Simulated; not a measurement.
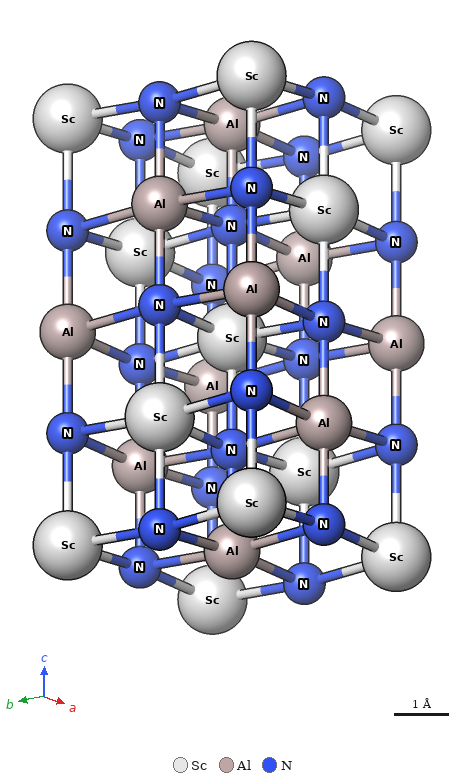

Fig. 1: The structure as given in the input (ball-and-stick view of the cell 2 times as large as that of the calculation, set on its symmetry axes, seen at an oblique angle). An atom can appear more than once, as a periodic image.

# Single-point calculation of ScAlN2

System: ScAlN2 (I4₁/amd, 8 atoms in the cell).
Method: DFT PBEsol, scalar-relativistic, plane waves, PAW, no spin polarisation.

The structure derives from a Materials Project entry. Figures and captions count atoms from 1; the log counts them from 0 in places.

Output:
```
Engine: dft, x86_64-unknown-linux-gnu
Pseudopotentials: kind: paw
Pseudopotential: Sc, paw, valence charge 11, recommended cutoff 420 eV (normal), Sc.paw
Pseudopotential: Al, paw, valence charge 3, recommended cutoff 420 eV (normal), Al.paw
Pseudopotential: N, paw, valence charge 5, recommended cutoff 420 eV (normal), N.paw
Functional definition: PBEsol
  exchange = pbesol_x
  correlation = pbesol_c
Crystal: 8 atoms, lattice volume = 81.247 Å³
Basis set: ecut = 420 eV, 1599 PW (Γ), exchange–correlation on 72×72×72 points (8 copies of the dense FFT grid, shifted against one another)
Bands: 32, of which v1, the nominal top of the filled ones, is band 24 counted from 1 (23 counted from 0)
Symmetry: 16 space group operations
Space group: I41/amd (ITA 141), of the structure as read, at distance tolerance 4.3e-5 Å
k-points: 30 of 216
Non-local potential: Sc, projectors of the file, l = 0: 3, l = 1: 2, l = 2: 3, l = 3: 1
Non-local potential: Al, projectors of the file, l = 0: 2, l = 1: 2, l = 2: 1
Non-local potential: N, projectors of the file, l = 0: 2, l = 1: 2, l = 2: 1
PAW form: soft (Blöchl's): semilocal exchange-correlation on the pseudo side does not see the compensation charge
PAW frozen core: Sc, regenerated for the run's functional, and the local potential with it (the file was generated under x = pbe(κ = 0.804, μ = 0.2195149727645171), c = pbe(β = 0.06672455060314922))
PAW frozen core: Al, regenerated for the run's functional, and the local potential with it (the file was generated under x = pbe(κ = 0.804, μ = 0.2195149727645171), c = pbe(β = 0.06672455060314922))
PAW frozen core: N, regenerated for the run's functional, and the local potential with it (the file was generated under x = pbe(κ = 0.804, μ = 0.2195149727645171), c = pbe(β = 0.06672455060314922))
PAW one-centre angular grid: Sc, 590 points (default); XC on 64 Gauss nodes
PAW one-centre angular grid: Al, 110 points (default); XC on 64 Gauss nodes
PAW one-centre angular grid: N, 110 points (default); XC on 64 Gauss nodes
Initial density: superposition of atomic densities (neutral atoms: chi_scale 0, normalization atom), corrected by the library's trained network
Initial wavefunctions: pseudopotential atomic-orbital guess
Functional: x = pbesol(κ = 0.804, μ = 0.12345679012345678), c = pbesol(β = 0.046)
SCF iter   1: F=—  HF=-6798.431674 eV  |F-HF|=—  |Δ(HF+E_count)|=         —  Δρ=1.11e-2  dr2=9.40e-2  ethr=1.77e-3  ⟨swp⟩=5.6  Hψ=4202  notcnv=0
preconditioner: auto → none  [insulator: Δε(μ)=0.765 eV  Ē_g=15.642 eV  σ=0.100 eV  W_gap=1.00  n_scr=14 (ndim 8)  ℏωp=27.3 eV  f_vac=0.000  D(μ)=0.00/eV (n_scr^D=0)  ε∞_Penn≈4.1]
SCF iter   2: F=—  HF=-6798.405803 eV  |F-HF|=—  |Δ(HF+E_count)|=   2.59e-2  Δρ=1.63e-3  dr2=1.06e-3  ethr=1.96e-4  ⟨swp⟩=2.1  Hψ=1714  notcnv=0  defer=74
SCF iter   3: F=—  HF=-6798.405600 eV  |F-HF|=—  |Δ(HF+E_count)|=   2.03e-4  Δρ=7.28e-4  dr2=1.67e-4  ethr=2.22e-6  ⟨swp⟩=2.1  Hψ=1217  notcnv=0  defer=47
automatic band count: iteration 3 solves 31 bands in place of 32: the levels show a gap, and the empty bands left out lie too high to hold charge; the band table lists the bands solved (type scf.n_extra_bands for more)
SCF iter   4: F=—  HF=-6798.405605 eV  |F-HF|=—  |Δ(HF+E_count)|=   4.47e-6  Δρ=1.07e-4  dr2=2.91e-6  ethr=3.48e-7  ⟨swp⟩=2.4  Hψ=1351  notcnv=0  defer=47
SCF iter   5: F=—  HF=-6798.405524 eV  |F-HF|=—  |Δ(HF+E_count)|=   8.01e-5  Δρ=1.55e-5  dr2=6.03e-8  ethr=6.06e-9  ⟨swp⟩=2.5  Hψ=1463  notcnv=0  defer=47
SCF iter   6: F=-6798.405525 eV  HF=-6798.405525 eV  |F-HF|=1.86e-10  |Δ(HF+E_count)|=   3.72e-8  Δρ=1.22e-6  dr2=4.00e-10  ethr=1.26e-10  ⟨swp⟩=5.3  Hψ=3397  notcnv=0
SCF 1 converged in 6 iterations: F = -6798.405525 eV  dr2 = 4.00e-10
  greatest PAW one-centre occupation: 0.998 electrons in one spin orbital (limit 2), on the Sc atom at site 1 (counted from 0), in its partial waves of l = 0
SCF converged after 6 iterations
Free energy (F): -6798.405525 eV
Harris-Foulkes:  -6798.405525 eV  (|F-HF|=1.86e-10)
Internal energy: -6798.405525 eV  (E = F + TS)
E sigma→0 (E₀):  -6798.405525 eV
Fermi energy:    12.012503 eV
--- Per-component energies (eV) ---
  E_band       = -138.547907
  E_kinetic    = 1105.834273
  E_local      = -2214.897939  (includes V_loc(G=0)·N_el)
  E_nonlocal   = 360.283038
  E_hartree    = 776.772426
  E_xc         = -532.774175
  E_vxc        = -631.969296  (∫ρ·V_xc dr)
  E_paw        = -3260.312825  (= ΣΔE_a)
  E_vpaw       = -311.343532  (= ΣTr[D̂ρ^β])
  E_aug_tail   = 0.000379  (compensation charges beyond the density's cutoff)
  E_ewald      = -3033.719425
  E_core_change = 0.408723  (= ΣΔE_core)
  E_smearing   = -0.000000  (= −TS)
  E_closure    = -0.000000  (closes the sum)
  Σ components = -6798.405525   (vs F -6798.405525, Δ=0.00e0)
--- Forces (eV/Å), atoms counted from 1 ---
  atom   1  Sc     0.00000000     0.00000000     0.00000000
  atom   2  Sc    -0.00000000     0.00000000     0.00000000
  atom   3  Al     0.00000000    -0.00000000     0.00000000
  atom   4  Al     0.00000000    -0.00000000     0.00000000
  atom   5  N     -0.00000000     0.00000000     0.12318484
  atom   6  N      0.00000000     0.00000000    -0.12318484
  atom   7  N      0.00000000     0.00000000    -0.12318484
  atom   8  N     -0.00000000     0.00000000     0.12318484
  max |Σ_I F_I| component: 2.78e-17 eV/Å
--- Stress (GPa, compression-positive) ---
       -5.986804       0.000000       0.000000
        0.000000      -5.986804       0.000000
        0.000000       0.000000      -6.047896
  P = ⅓ Tr σ = -6.0072 GPa (-60.072 kbar)
--- Band table (eV; the first three rows and the last of 30) ---
  k-point 0: bands = ["-36.3513", "-36.2417", "-15.3642", "-15.2100", "-15.2100", "-15.0482", "-15.0482", "-14.9864", "-3.9270", "-1.4744", "-1.3474", "-1.2442", "6.8221", "6.9436", "6.9436", "7.5096", "7.5441", "7.5441", "8.3441", "10.3599", "10.3599", "11.1224", "11.5696", "11.5696", "12.5461", "14.3854", "14.3854", "15.3437", "15.3856", "15.7144", "16.3193"]
  k-point 1: bands = ["-36.3436", "-36.2488", "-15.3790", "-15.2624", "-15.2085", "-15.0740", "-15.0283", "-14.9574", "-3.5975", "-1.4577", "-1.2717", "-1.2678", "5.6082", "6.4477", "6.9875", "7.4872", "7.9119", "8.5667", "9.0543", "9.3631", "9.9388", "10.3281", "10.6673", "11.0424", "13.6735", "14.4824", "14.6010", "15.5020", "16.0410", "16.2422", "16.2443"]
  k-point 2: bands = ["-36.3230", "-36.2683", "-15.4032", "-15.3475", "-15.1997", "-15.1283", "-14.9827", "-14.9296", "-2.7531", "-1.4133", "-1.3201", "-1.2698", "4.6027", "5.2778", "7.5077", "7.8868", "8.2897", "8.5536", "8.8015", "9.2667", "9.3188", "9.5973", "9.6191", "10.5009", "14.9781", "15.1944", "15.4435", "15.9603", "16.3950", "16.5563", "17.4705"]
  k-point 29: bands = ["-36.2967", "-36.2967", "-15.2685", "-15.2685", "-15.1846", "-15.1846", "-14.9891", "-14.9891", "-2.7430", "-2.7430", "-1.4104", "-1.4104", "6.2082", "6.2082", "7.5069", "7.5069", "9.4473", "9.4473", "9.5708", "9.5708", "10.6221", "10.6221", "10.7091", "10.7091", "12.4554", "12.4554", "13.7985", "13.7985", "15.6679", "15.6679", "16.6739"]
```

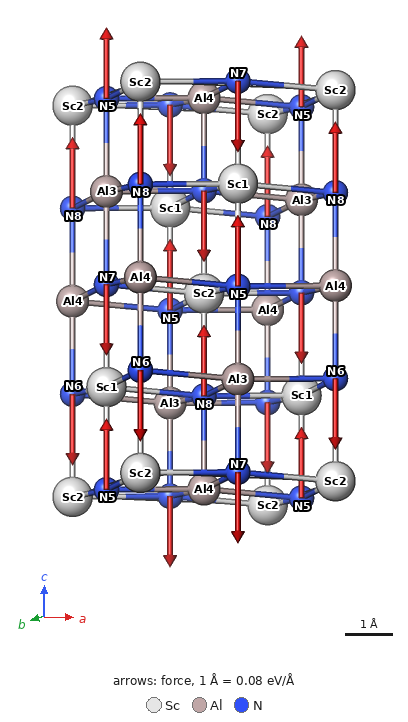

Fig. 2: Forces on the atoms as red arrows (ball-and-stick view of the cell 2 times as large as that of the calculation, set on its symmetry axes, seen at an oblique angle; atoms are numbered from 1 in the order of the input). The largest act on all 4 N atoms (0.12 eV/Å). The geometry is not a stationary point of this energy.

This output came from the following input.

Input file:
```yaml
crystal:
  lattice:
    - [-2.199484, 2.199484, 4.1986215]
    - [2.199484, -2.199484, 4.1986215]
    - [2.199484, 2.199484, -4.1986215]
  atoms:
    - { symbol: Sc, position: [0.75, 0.25, 0.5] }
    - { symbol: Sc, position: [0.0, 0.0, 0.0] }
    - { symbol: Al, position: [0.25, 0.75, 0.5] }
    - { symbol: Al, position: [0.5, 0.5, 0.0] }
    - { symbol: "N", position: [0.487514, 0.987514, 0.5] }
    - { symbol: "N", position: [0.262486, 0.262486, 0.0] }
    - { symbol: "N", position: [0.012486, 0.512486, 0.5] }
    - { symbol: "N", position: [0.737514, 0.737514, 0.0] }
basis:
  ecutwfc: 420
kpoints:
  mp_grid: { grid: [6, 6, 6] }
hamiltonian:
  xc: pbesol
scf:
  occupations: { method: gaussian, width: 0.1 }
output:
  forces: true
  stress: true
  eigenvalues: true
```

Launched with:
```bash
dft run input.yaml --threads 2 --pin off --max-ram 5120MiB --backend cpu --events-out ev --progress --plain --runs-dir out
```

Summary:

| quantity | value |
| --- | --- |
| outcome | converged |
| space group (tolerance 0.01 Å) | I4₁/amd (141) |
| electrons treated | 48 |
| free energy | −6798.4055 eV |
| Fermi energy | 12.013 eV |
| gap on the k-point mesh | 0.89 eV |
| pressure | −6.01 GPa |
| largest force (length of the vector) | 0.123 eV/Å |
| hardware | 2 threads of Intel Xeon (Sapphire Rapids), 32 GiB of memory available, shared host |
| wall time | 1.9 s (CPU time 3.5 s) |
| peak memory | 0.47 GiB |

The cell is under a tension of 6.0 GPa at this level, so it is not at its equilibrium volume.
